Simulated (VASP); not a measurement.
## CrCuO4: structure and properties in VASP

What structure and properties does PBEsol + D3(BJ) + U give CrCuO4, and how near are they to the measured ones? The steps: first try, relaxing cell and atoms (PBEsol + D3(BJ) + U), second relaxation, single point with fields (PBEsol + D3(BJ) + U), band structure (PBEsol + D3(BJ) + U), density of states (PBEsol + D3(BJ) + U), vibrations at Γ (PBEsol + D3(BJ) + U), independent-particle dielectric function (PBEsol + D3(BJ) + U) and field gradients at the nuclei (PBEsol + D3(BJ) + U). Left out of this account: 1 further run (relaxation: it shows nothing beyond the runs told). The start is a computed cell from the Materials Project.

Program: VASP 6.6.1. Level of theory: PBEsol with D3(BJ), DFT+U (Cr d 4 eV, Cu d 4 eV), spin-polarised from a ferromagnetic start; plane waves and PAW (Cr_pv, Cu, O). Results are calculated unless marked as measured.

**Measured values to reproduce.**

For CuCrO4, CrVO4 structure type, orthorhombic (polycrystalline, from solution, annealed at 150 C in air, 300 K), “Quasi-one-dimensional antiferromagnetism and multiferroicity in CuCrO4” (2011, arxiv:1106.0662) gives, by x-ray powder diffraction, Rietveld: lattice constant a (a, Cmcm setting) 5.4388 ± 0.0005 Å; lattice constant b (b, Cmcm setting) 8.9723 ± 0.0008 Å; lattice constant c (c, Cmcm setting) 5.8904 ± 0.0006 Å.

## Step 1: The starting structure

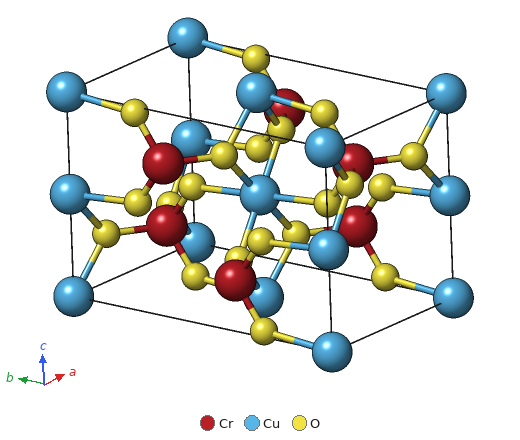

Start, viewed from a free direction; chromium red, copper blue, oxygen yellow. This picture shows the conventional cell, with its axes. Some periodic images of atoms are drawn too.

As a file:

```
Cr Cu O
1.0
     2.74158   -4.50709    0.00000
     2.74158    4.50709    0.00000
     0.00000    0.00000    5.95754
Cr Cu O
2 2 8
Cartesian
  2.7416 -1.1948 1.4894
  2.7416 1.1948 4.4682
  0.0000 0.0000 2.9788
  0.0000 0.0000 0.0000
  4.1862 0.1981 4.4682
  1.2969 -0.1981 1.4894
  4.1862 -0.1981 1.4894
  1.2969 0.1981 4.4682
  2.7416 2.1388 5.7761
  2.7416 -2.1388 2.7973
  2.7416 2.1388 3.1602
  2.7416 -2.1388 0.1814
```

## Step 2: First try

This run is made with a changed input; what comes of it follows.

The input, INCAR:

```
SYSTEM = CrCuO4
PREC = Normal
ENCUT = 220
EDIFF = 1E-06
NELM = 77
ISMEAR = 0
SIGMA = 0.05
LREAL = .FALSE.
ALGO = Normal
GGA = PS
IVDW = 12
NBANDS = 70
ISPIN = 2
MAGMOM = 3 3 0.6 0.6 0 0 0 0 0 0 0 0
LDAU = .TRUE.
LDAUTYPE = 2
LDAUL = 2 2 -1
LDAUU = 4 4 0
LDAUJ = 0 0 0
LDAUPRINT = 1
LASPH = .TRUE.
LMAXMIX = 4
LORBIT = 11
LWAVE = .FALSE.
LCHARG = .FALSE.
KPAR = 8
IBRION = 2
NSW = 30
ISIF = 3
EDIFFG = -0.01
```

The input, POSCAR:

```
CrCuO4
1.0
    2.7415770000     -4.5070910000      0.0000000000
    2.7415770000      4.5070910000      0.0000000000
    0.0000000000      0.0000000000      5.9575430000
Cr Cu O
2 2 8
Direct
    0.6325520000      0.3674480000      0.2500000000
    0.3674480000      0.6325520000      0.7500000000
    0.0000000000      0.0000000000      0.5000000000
    0.0000000000      0.0000000000      0.0000000000
    0.7414980000      0.7854460000      0.7500000000
    0.2585020000      0.2145540000      0.2500000000
    0.7854460000      0.7414980000      0.2500000000
    0.2145540000      0.2585020000      0.7500000000
    0.2627300000      0.7372700000      0.9695460000
    0.7372700000      0.2627300000      0.4695460000
    0.2627300000      0.7372700000      0.5304540000
    0.7372700000      0.2627300000      0.0304540000
```

The input, KPOINTS:

```
Automatic mesh
0
Gamma
5 5 4
0 0 0
```

The projector-augmented-wave data sets are Cr_pv, Cu and O (PBE family, release 64).

The run is started by

```
$ mpirun -np 8 vasp_std
```

What it wrote:

```text
[banner, memory and clock lines left out]
running    8 mpi-ranks, on    1 nodes
[...]
|                                                                             |
|           W    W    AA    RRRRR   N    N  II  N    N   GGGG   !!!           |
|           W    W   A  A   R    R  NN   N  II  NN   N  G    G  !!!           |
|           W    W  A    A  R    R  N N  N  II  N N  N  G       !!!           |
|           W WW W  AAAAAA  RRRRR   N  N N  II  N  N N  G  GGG   !            |
|           WW  WW  A    A  R   R   N   NN  II  N   NN  G    G                |
|           W    W  A    A  R    R  N    N  II  N    N   GGGG   !!!           |
|                                                                             |
|     For optimal performance we recommend to set                             |
|       NCORE = 2 up to number-of-cores-per-socket                            |
|     NCORE specifies how many cores store one orbital (NPAR=cpu/NCORE).      |
|     This setting can greatly improve the performance of VASP for DFT.       |
|     The default, NCORE=1 might be grossly inefficient on modern             |
|     multi-core architectures or massively parallel machines. Do your        |
|     Unfortunately you need to use the default for GW and RPA                |
|     calculations (for HF NCORE is supported but not extensively tested      |
|     yet).                                                                   |
|                                                                             |

|                                                                             |
|               ----> ADVICE to this user running VASP <----                  |
|                                                                             |
|     You enforced a specific xc type in the INCAR file but a different       |
|     [... a line on the potential file left out ...]
|     I HOPE YOU KNOW WHAT YOU ARE DOING!                                     |
|                                                                             |

 LDA part: xc-table for (Slater+PW92), standard interpolation
 POSCAR, INCAR and KPOINTS ok, starting setup
[...]
entering main loop
       N       E                     dE             d eps       ncg     rms          rms(c)
DAV:   1     0.720805262405E+03    0.72081E+03   -0.29298E+04  8276   0.806E+02
DAV:   2    -0.526463677975E+01   -0.72607E+03   -0.65966E+03  8118   0.298E+02
DAV:   3    -0.895444837211E+02   -0.84280E+02   -0.80962E+02  8468   0.111E+02
DAV:   4    -0.919836512882E+02   -0.24392E+01   -0.24243E+01  8720   0.204E+01
[...]
DAV:  17    -0.741404129842E+02   -0.12357E-04   -0.14538E-05 10418   0.333E-02    0.135E-02
DAV:  18    -0.741404148674E+02   -0.18832E-05   -0.67037E-06  8434   0.170E-02    0.115E-02
DAV:  19    -0.741404150655E+02   -0.19814E-06   -0.91154E-07  4588   0.119E-02
   1 F= -.75953655E+02 E0= -.75953655E+02  d E =-.759537E+02  mag=     2.0000
[...]
|                                                                             |
|     EEEEEEE  RRRRRR   RRRRRR   OOOOOOO  RRRRRR      ###     ###     ###     |
|     E        R     R  R     R  O     O  R     R     ###     ###     ###     |
|     E        R     R  R     R  O     O  R     R     ###     ###     ###     |
|     EEEEE    RRRRRR   RRRRRR   O     O  RRRRRR       #       #       #      |
|     E        R   R    R   R    O     O  R   R                               |
|     E        R    R   R    R   O     O  R    R      ###     ###     ###     |
|     EEEEEEE  R     R  R     R  OOOOOOO  R     R     ###     ###     ###     |
|                                                                             |
|     Orbital orthonormalization failed in the inversion of matrix            |
|     LAPACK: Routine ZPOTRF failed! kpoint: 1 spin: 1                        |
|                                                                             |
|     Possible solutions for this issue are:                                  |
|     - Please check whether the atoms are too close to each other.           |
|     - Decreasing POTIM might help during relaxations or MDs.                |
|     - Deleting CHGCAR or WAVECAR if incompatible with the structure.        |
|     - Try calculating without symmetrizing (ISYM = 0 or ISYM = -1).         |
|     - As last resort: using a different PAW for some of the atoms.          |
|                                                                             |
|       ---->  I REFUSE TO CONTINUE WITH THIS SICK JOB ... BYE!!! <----       |
|                                                                             |

Abort(1) on node <host> (rank 3 in comm 0): application called MPI_Abort(MPI_COMM_WORLD, 1) - process 3
```

The job ended after 59 s (8 MPI ranks of AMD EPYC 7R43, shared host).

Lines that name or quote the potential files are left out of all logs, and their timing lines are given in words.

The run ended with an error.

VASP's message: “Orbital orthonormalization failed in the inversion of matrix LAPACK: Routine ZPOTRF failed! kpoint: 1 spin: 1”. No number of this run is used.

The fault in the input: cell relaxed at a low cutoff (ENCUT = 220 and PREC = "Normal"). Relax cells at about 1.3 times the default cutoff with PREC = Accurate.

## Step 3: Relaxing cell and atoms (PBEsol + D3(BJ) + U)

The start need not lie at this functional's minimum. ISIF = 3 frees volume, shape and positions, and EDIFFG sets the threshold on forces and stress at which the search stops.

INCAR, as its differences from that of step 2:

```diff
@@ -1,6 +1,6 @@
 SYSTEM = CrCuO4
-PREC = Normal
-ENCUT = 220
+PREC = Accurate
+ENCUT = 520
 EDIFF = 1E-06
-NELM = 77
+NELM = 100
 ISMEAR = 0
@@ -27,3 +27,3 @@
 IBRION = 2
-NSW = 30
+NSW = 60
 ISIF = 3
```

POSCAR is that of step 2.

KPOINTS is that of step 2.

The run is started by

```
$ mpirun -np 8 vasp_std
```

What it wrote:

```text
[banner, memory and clock lines left out]
running    8 mpi-ranks, on    1 nodes
 distrk:  each k-point on    1 cores,    8 groups
 distr:  one band on    1 cores,    1 groups

 POSCAR found type information on POSCAR CrCuO
 POSCAR found :  3 types and      12 ions
 [... a notice as in an earlier step ...]

 [... a notice as in an earlier step ...]

 LDA part: xc-table for (Slater+PW92), standard interpolation
 POSCAR, INCAR and KPOINTS ok, starting setup
 FFT: planning ... GRIDC
 FFT: planning ... GRID_SOFT
 FFT: planning ... GRID
 WAVECAR not read
 entering main loop
       N       E                     dE             d eps       ncg     rms          rms(c)
DAV:   1     0.130059014765E+04    0.13006E+04   -0.45102E+04  7748   0.166E+03
DAV:   2     0.132476112415E+03   -0.11681E+04   -0.10380E+04  8036   0.480E+02
DAV:   3    -0.849906399666E+02   -0.21747E+03   -0.19932E+03  7968   0.204E+02
DAV:   4    -0.100282132693E+03   -0.15291E+02   -0.14935E+02  9792   0.586E+01
DAV:   5    -0.100888408453E+03   -0.60628E+00   -0.60427E+00  9640   0.124E+01    0.708E+01
DAV:   6    -0.117060151576E+03   -0.16172E+02   -0.12117E+02 10820   0.133E+02    0.700E+02
DAV:   7    -0.111646104968E+03    0.54140E+01   -0.54578E+01  9204   0.299E+01    0.141E+03
DAV:   8    -0.107945766876E+03    0.37003E+01   -0.43012E+00 10114   0.679E+00    0.148E+03
DAV:   9    -0.773011786037E+02    0.30645E+02   -0.22600E+02  9394   0.947E+01    0.697E+01
DAV:  10    -0.742996499056E+02    0.30015E+01   -0.15199E+01 11050   0.710E+01    0.696E+01
DAV:  11    -0.746999112139E+02   -0.40026E+00   -0.28178E+00 11714   0.243E+01    0.590E+01
DAV:  12    -0.745693571214E+02    0.13055E+00   -0.46129E-01 11540   0.124E+01    0.466E+01
DAV:  13    -0.745403714830E+02    0.28986E-01   -0.20658E-01 11248   0.814E+00    0.326E+01
DAV:  14    -0.745441365630E+02   -0.37651E-02   -0.52889E-02 10868   0.173E+00    0.208E+01
DAV:  15    -0.745455325276E+02   -0.13960E-02   -0.72283E-03 11184   0.167E+00    0.173E+01
DAV:  16    -0.745467806849E+02   -0.12482E-02   -0.41944E-03 11300   0.757E-01    0.985E+00
DAV:  17    -0.745473148314E+02   -0.53415E-03   -0.22401E-03  9812   0.253E-01    0.809E+00
DAV:  18    -0.745474833316E+02   -0.16850E-03   -0.46552E-04 11230   0.163E-01    0.807E+00
DAV:  19    -0.745474547889E+02    0.28543E-04   -0.14709E-04 11894   0.193E-01    0.796E+00
DAV:  20    -0.745474997451E+02   -0.44956E-04   -0.44283E-05 11010   0.524E-02    0.808E+00
DAV:  21    -0.745474894671E+02    0.10278E-04   -0.35623E-06  7904   0.293E-02    0.815E+00
DAV:  22    -0.745475068151E+02   -0.17348E-04   -0.34539E-06  6454   0.932E-03    0.824E+00
DAV:  23    -0.745474932794E+02    0.13536E-04   -0.11309E-06  4744   0.130E-02    0.806E+00
DAV:  24    -0.745473143073E+02    0.17897E-03   -0.28658E-05 11882   0.431E-02    0.678E+00
DAV:  25    -0.745469866231E+02    0.32768E-03   -0.32067E-05 10364   0.966E-02    0.399E+00
DAV:  26    -0.745468660055E+02    0.12062E-03   -0.33965E-05 11382   0.687E-02    0.201E+00
DAV:  27    -0.745468264639E+02    0.39542E-04   -0.22025E-05 10888   0.455E-02    0.581E-01
DAV:  28    -0.745468235138E+02    0.29502E-05   -0.12178E-05 10676   0.221E-02    0.959E-02
DAV:  29    -0.745468236679E+02   -0.15411E-06   -0.23518E-06  5914   0.115E-02
   1 F= -.76360063E+02 E0= -.76360063E+02  d E =-.763601E+02  mag=     2.0000
 curvature:   0.00 expect dE= 0.000E+00 dE for cont linesearch  0.000E+00
 trial: gam= 0.00000 g(F)=  0.196E+00 g(S)=  0.841E+00 ort = 0.000E+00 (trialstep = 0.100E+01)
 search vector abs. value=  0.104E+01
 bond charge predicted
       N       E                     dE             d eps       ncg     rms          rms(c)
DAV:   1    -0.821795954687E+02   -0.76328E+01   -0.22989E+02 10078   0.150E+02    0.380E+01
DAV:   2    -0.761359034549E+02    0.60437E+01   -0.33980E+01  9456   0.860E+01    0.149E+01
DAV:   3    -0.757117180936E+02    0.42419E+00   -0.10563E+01  9066   0.456E+01    0.225E+01
DAV:   4    -0.738310241614E+02    0.18807E+01   -0.38845E+00 11106   0.310E+01    0.532E+00
DAV:   5    -0.736808817362E+02    0.15014E+00   -0.56419E-01 11578   0.170E+01    0.230E+00
DAV:   6    -0.736581866871E+02    0.22695E-01   -0.27793E-01 11790   0.603E+00    0.969E-01
DAV:   7    -0.736549109814E+02    0.32757E-02   -0.44599E-02 11544   0.319E+00    0.704E-01
DAV:   8    -0.736505152367E+02    0.43957E-02   -0.13781E-02 10826   0.851E-01    0.191E-01
DAV:   9    -0.736505762230E+02   -0.60986E-04   -0.24484E-03 11132   0.378E-01    0.919E-02
DAV:  10    -0.736505807929E+02   -0.45699E-05   -0.15145E-04 10972   0.107E-01    0.550E-02
DAV:  11    -0.736505821490E+02   -0.13562E-05   -0.68976E-05 11096   0.148E-01    0.324E-02
DAV:  12    -0.736505782328E+02    0.39162E-05   -0.15607E-05 10936   0.256E-02    0.166E-02
DAV:  13    -0.736505776312E+02    0.60157E-06   -0.24599E-06  5916   0.115E-02
   2 F= -.75657428E+02 E0= -.75657428E+02  d E =0.702635E+00  mag=     2.0000
[... from here on, the cycles between the ionic steps are left out ...]
   3 F= -.76536536E+02 E0= -.76536536E+02  d E =-.176473E+00  mag=     2.0000
   4 F= -.76516713E+02 E0= -.76516713E+02  d E =0.198231E-01  mag=     2.0000
   5 F= -.76585720E+02 E0= -.76585720E+02  d E =-.491842E-01  mag=     2.0000
   6 F= -.76619279E+02 E0= -.76619279E+02  d E =-.335587E-01  mag=     2.0000
   7 F= -.76619289E+02 E0= -.76619289E+02  d E =-.335686E-01  mag=     2.0000
   8 F= -.76630977E+02 E0= -.76630977E+02  d E =-.116886E-01  mag=     2.0000
   9 F= -.76632097E+02 E0= -.76632097E+02  d E =-.128086E-01  mag=     2.0000
  10 F= -.76638219E+02 E0= -.76638219E+02  d E =-.612181E-02  mag=     2.0000
  11 F= -.76642217E+02 E0= -.76642217E+02  d E =-.101194E-01  mag=     2.0000
  12 F= -.76642242E+02 E0= -.76642242E+02  d E =-.101446E-01  mag=     2.0000
  13 F= -.76643999E+02 E0= -.76643999E+02  d E =-.175707E-02  mag=     2.0000
  14 F= -.76644562E+02 E0= -.76644562E+02  d E =-.231968E-02  mag=     2.0000
  15 F= -.76644615E+02 E0= -.76644615E+02  d E =-.237264E-02  mag=     2.0000
  16 F= -.76645424E+02 E0= -.76645424E+02  d E =-.809686E-03  mag=     2.0000
  17 F= -.76646188E+02 E0= -.76646188E+02  d E =-.157357E-02  mag=     2.0000
  18 F= -.76646741E+02 E0= -.76646741E+02  d E =-.552593E-03  mag=     2.0000
  19 F= -.76646755E+02 E0= -.76646755E+02  d E =-.566287E-03  mag=     2.0000
  20 F= -.76646855E+02 E0= -.76646855E+02  d E =-.999877E-04  mag=     2.0000
  21 F= -.76646938E+02 E0= -.76646938E+02  d E =-.183083E-03  mag=     2.0000
  22 F= -.76647008E+02 E0= -.76647008E+02  d E =-.705998E-04  mag=     2.0000
  23 F= -.76647157E+02 E0= -.76647157E+02  d E =-.219386E-03  mag=     2.0000
  24 F= -.76647384E+02 E0= -.76647384E+02  d E =-.446760E-03  mag=     2.0000
  25 F= -.76647557E+02 E0= -.76647557E+02  d E =-.619848E-03  mag=     2.0000
  26 F= -.76647706E+02 E0= -.76647706E+02  d E =-.148108E-03  mag=     2.0000
  27 F= -.76647712E+02 E0= -.76647712E+02  d E =-.154789E-03  mag=     2.0000
  28 F= -.76647719E+02 E0= -.76647719E+02  d E =-.161245E-03  mag=     2.0000
  29 F= -.76647720E+02 E0= -.76647720E+02  d E =-.162077E-03  mag=     2.0000
  30 F= -.76647832E+02 E0= -.76647832E+02  d E =-.112637E-03  mag=     2.0000
  31 F= -.76647862E+02 E0= -.76647862E+02  d E =-.142141E-03  mag=     2.0000
  32 F= -.76647920E+02 E0= -.76647920E+02  d E =-.583817E-04  mag=     2.0000
  33 F= -.76647924E+02 E0= -.76647924E+02  d E =-.618165E-04  mag=     2.0000
  34 F= -.76647922E+02 E0= -.76647922E+02  d E =-.606350E-04  mag=     2.0000
  35 F= -.76647961E+02 E0= -.76647961E+02  d E =-.383430E-04  mag=     2.0000
  36 F= -.76647988E+02 E0= -.76647988E+02  d E =-.657198E-04  mag=     2.0000
  37 F= -.76648017E+02 E0= -.76648017E+02  d E =-.286157E-04  mag=     2.0000
 trial-energy change:   -0.000029  1 .order   -0.000029   -0.000036   -0.000022
 step:   0.3064(harm=  0.3064)  dis= 0.00125  next Energy=   -76.648035 (dE=-0.474E-04)
 bond charge predicted
       N       E                     dE             d eps       ncg     rms          rms(c)
DAV:   1    -0.746865150788E+02    0.21003E-03   -0.72088E-03 10378   0.995E-01    0.445E-02
DAV:   2    -0.746865898258E+02   -0.74747E-04   -0.10291E-03  7936   0.195E-01    0.353E-02
DAV:   3    -0.746865904977E+02   -0.67196E-06   -0.52022E-05  9572   0.730E-02    0.334E-02
DAV:   4    -0.746865833247E+02    0.71730E-05   -0.13482E-05 10342   0.502E-02    0.963E-03
DAV:   5    -0.746865824508E+02    0.87388E-06   -0.11744E-06  5352   0.147E-02
  38 F= -.76648035E+02 E0= -.76648035E+02  d E =-.472884E-04  mag=     2.0000
 curvature:  -0.66 expect dE=-0.153E-04 dE for cont linesearch -0.109E-06
 trial: gam= 0.06680 g(F)=  0.187E-04 g(S)=  0.451E-05 ort = 0.148E-04 (trialstep = 0.155E+00)
 search vector abs. value=  0.311E-04
 reached required accuracy - stopping structural energy minimisation
```

Run time: 45 min. Hardware: 8 MPI ranks; peak memory 5.1 GiB.

(Part 1 of 10 ends here.)

[Lines on the potential files, build, host, timing and source positions are cut from VASP's logs without a mark.]

[Logs are printed without paths, hosts, clocks, repeated set-up lines and the standing remarks that a program may print on its own settings, such as how far it seeks lower states.]

[Hosts, paths, dates, database ids (printed as entryN), source tags and the programs' standing remarks are cut or masked in the printed files.]

[A measured line is paired with the nearest computed mode of its activity, which favours agreement.]

[In band tables of VASP the shares of atoms and orbitals are scaled to a sum of 1 inside the atoms' spheres.]
